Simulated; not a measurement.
LiMg: single-point calculation

LiMg (P4/mmm, 2 atoms in the cell), computed with DFT LDA, scalar-relativistic, plane waves, PAW, no spin polarisation.

The structure derives from a Materials Project entry. Figures and captions count atoms from 1; the log counts them from 0 in places.

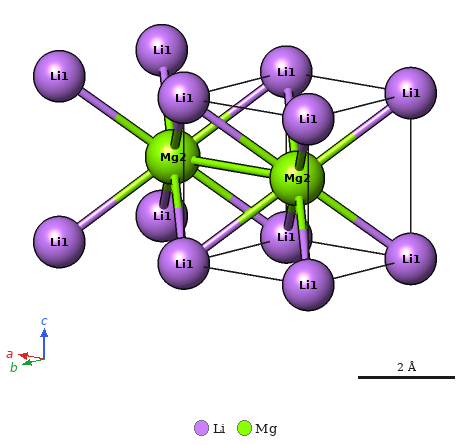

The structure as given in the input (ball-and-stick view of the cell of the calculation, repeated 2 × 1 × 1, seen at an oblique angle; atoms are numbered from 1 in the order of the input).

## The input
```yaml
crystal:
  lattice:
    - [3.378185, 0.0, 0.0]
    - [0.0, 3.378185, 0.0]
    - [0.0, 0.0, 3.55261]
  atoms:
    - { symbol: Li, position: [0.0, 0.0, 0.0] }
    - { symbol: Mg, position: [0.5, 0.5, 0.5] }
basis:
  ecutwfc: 420
  fft_grid_basis: typed
kpoints:
  mp_grid: { grid: [10, 10, 10] }
hamiltonian:
  xc: lda
  pseudopotentials: { kind: paw }
scf:
  occupations: { method: gaussian, width: 0.05 }
  n_extra_bands: 6
output:
  forces: true
  stress: false
  eigenvalues: true
  bader: false
  write_density: false
  volumetric_format: npy
  band_densities:
    - { e_range: [-0.25, 0.25] }
    - { e_range: [-1.2, 0.0] }
    - { e_range: [0.0, 1.2] }
    - { e_range: [-5.57, -3.7] }
    - { e_range: [-3.7, -1.85] }
  dos:
    e_range: [-30, 8]
    de: 0.02
    method: { smearing: { sigma: 0.03, scheme: gaussian } }
    projected: { site_lists: { Li: [Li], Mg: [Mg] } }
checkpoint:
  read: start.run
  write: ck
  compress: false
  write_wavefunctions: false
  write_every: 100000
```

Hardware: 1 thread of Arm Neoverse N1, 98 GiB of memory available, shared host.

Launched with:
```bash
dft run input.yaml --threads 1 --pin off --max-ram 2560MiB --backend cpu --events-out ev --progress --plain --runs-dir out
```

## Output
```
scf.n_extra_bands = 6 over 7 filled bands (N_el = 13.0): the run solves 13 bands
Engine: dft, aarch64-unknown-linux-gnu
Pseudopotentials: kind: paw
Pseudopotential: Li, paw, valence charge 3, recommended cutoff 420 eV (normal), Li.paw
Pseudopotential: Mg, paw, valence charge 10, recommended cutoff 420 eV (normal), Mg.paw
Functional definition: SPW92
  exchange = slater_x
  correlation = pw_c
Crystal: 2 atoms, lattice volume = 40.543 Å³
Basis set: ecut = 420 eV, 779 PW (Γ)
Bands: 13, of which v1, the nominal top of the filled ones, is band 7 counted from 1 (6 counted from 0)
Symmetry: 16 space group operations
Space group: P4/mmm (ITA 123), of the structure as read, at distance tolerance 3.4e-5 Å
k-points: 126 of 1000
Non-local potential: Li, projectors of the file, l = 0: 3, l = 1: 2, l = 2: 1
Non-local potential: Mg, projectors of the file, l = 0: 3, l = 1: 2, l = 2: 1
PAW form: soft (Blöchl's): semilocal exchange-correlation on the pseudo side does not see the compensation charge
PAW frozen core: Mg, regenerated for the run's functional, and the local potential with it (the file was generated under x = pbe(κ = 0.804, μ = 0.2195149727645171), c = pbe(β = 0.06672455060314922))
PAW one-centre angular grid: Li, 110 points (default); XC on 64 Gauss nodes
PAW one-centre angular grid: Mg, 110 points (default); XC on 64 Gauss nodes
Initial density: read from a saved state, or passed on in memory by an earlier SCF of this step, an earlier step, the calling program or the single point that the run made first
Stability of the state it starts from, as read at its close in the unpolarized treatment: not read negative (Ritz values of 1 − χ₀K, real part plus size of imaginary part, from 1.0 to 1.3, by its mixing steps under the symmetry group of the SCF that read it)
Initial wavefunctions: pseudopotential atomic-orbital guess
Functional: x = slater, c = lda
iter 1 solved again at ethr=1.14e-10 eV; its pass at ethr=3.10e-3 eV (dr2=1.48e-8 eV) is discarded
SCF iter   1: F=—  HF=-2103.382402 eV  |F-HF|=—  |Δ(HF+E_count)|=         —  Δρ=2.34e-7  dr2=1.22e-11  ethr=1.14e-10  ⟨swp⟩=4.4  Hψ=15126  notcnv=0
preconditioner: auto → none  [insulator: Δε(μ)=0.060 eV  Ē_g=9.018 eV  σ=0.050 eV  W_gap=0.60  n_scr=6 (ndim 8)  ℏωp=10.1 eV  f_vac=0.000  D(μ)=0.68/eV (n_scr^D=0)  ε∞_Penn≈2.3]
SCF iter   2: F=-2103.382402 eV  HF=-2103.382402 eV  |F-HF|=1.82e-12  |Δ(HF+E_count)|=  8.41e-11  Δρ=1.20e-7  dr2=2.89e-12  ethr=1.00e-12  ⟨swp⟩=3.8  Hψ=5202  notcnv=0
SCF 1 converged in 2 iterations: F = -2103.382402 eV  dr2 = 2.89e-12
  greatest PAW one-centre occupation: 1.000 electrons in one spin orbital (limit 2), on the Mg atom at site 1 (counted from 0), in its partial waves of l = 1
SCF converged after 2 iterations
Free energy (F): -2103.382402 eV
Harris-Foulkes:  -2103.382402 eV  (|F-HF|=1.82e-12)
Internal energy: -2103.381558 eV  (E = F + TS)
E sigma→0 (E₀):  -2103.381980 eV
Entropy (-TS):   -0.000845 eV (-0.422 meV/atom)
Fermi energy:    3.553230 eV
--- Per-component energies (eV) ---
  E_band       = -457.179958
  E_kinetic    = 96.568535
  E_local      = -1846.542979  (includes V_loc(G=0)·N_el)
  E_nonlocal   = 63.658354
  E_hartree    = 659.662707
  E_xc         = -38.169386
  E_vxc        = -49.650448  (∫ρ·V_xc dr)
  E_paw        = -289.974943  (= ΣΔE_a)
  E_vpaw       = -40.538873  (= ΣTr[D̂ρ^β])
  E_aug_tail   = 0.000018  (compensation charges beyond the density's cutoff)
  E_ewald      = -748.734342
  E_core_change = 0.150479  (= ΣΔE_core)
  E_smearing   = -0.000845  (= −TS)
  E_closure    = 0.000000  (closes the sum)
  Σ components = -2103.382402   (vs F -2103.382402, Δ=0.00e0)
--- Forces (eV/Å), atoms counted from 1 ---
  atom   1  Li    -0.00000000    -0.00000000     0.00000000
  atom   2  Mg     0.00000000     0.00000000     0.00000000
  max |Σ_I F_I| component: 5.01e-29 eV/Å
--- Band table (eV; the first three rows and the last of 126) ---
  k-point 0: bands = ["-71.6663", "-41.7031", "-39.0907", "-39.0875", "-39.0875", "-1.9969", "7.7407", "8.9073", "8.9073", "9.1292", "9.7461", "14.8652", "18.7973"]
  k-point 1: bands = ["-71.6663", "-41.7030", "-39.0912", "-39.0875", "-39.0875", "-1.8947", "6.4459", "9.0130", "9.0130", "9.8578", "10.5407", "14.9243", "17.5266"]
  k-point 2: bands = ["-71.6663", "-41.7027", "-39.0923", "-39.0874", "-39.0874", "-1.5911", "4.8075", "9.3288", "9.3288", "10.1893", "12.4175", "15.1605", "15.8277"]
  k-point 125: bands = ["-71.6653", "-41.6973", "-39.0950", "-39.0950", "-39.0939", "5.8301", "5.8301", "5.8677", "6.0450", "6.0450", "6.2838", "7.8603", "11.3916"]
--- Band densities, each state counted as filled ---
  window                                       electrons  max residual (eV)  cut levels
  e_range: [-0.25, 0.25]                        0.368000             1.5e-5           0
  e_range: [-1.2, 0]                            1.056000             2.3e-6           0
  e_range: [0, 1.2]                             0.774000             2.2e-5           0
  e_range: [-5.57, -3.7]                        0.562000             2.3e-6           0
  e_range: [-3.7, -1.85]                        0.996000             2.3e-6           0
```

## Key numbers

| quantity | value |
| --- | --- |
| outcome | converged |
| space group (tolerance 0.01 Å) | P4/mmm (123) |
| electrons treated | 13 |
| free energy | −2103.3824 eV |
| Fermi energy | 3.553 eV |
| gap on the k-point mesh | none (metallic) |
| largest force (length of the vector) | under 0.001 eV/Å |
| wall time | 5.3 s |
| peak memory | 0.31 GiB |
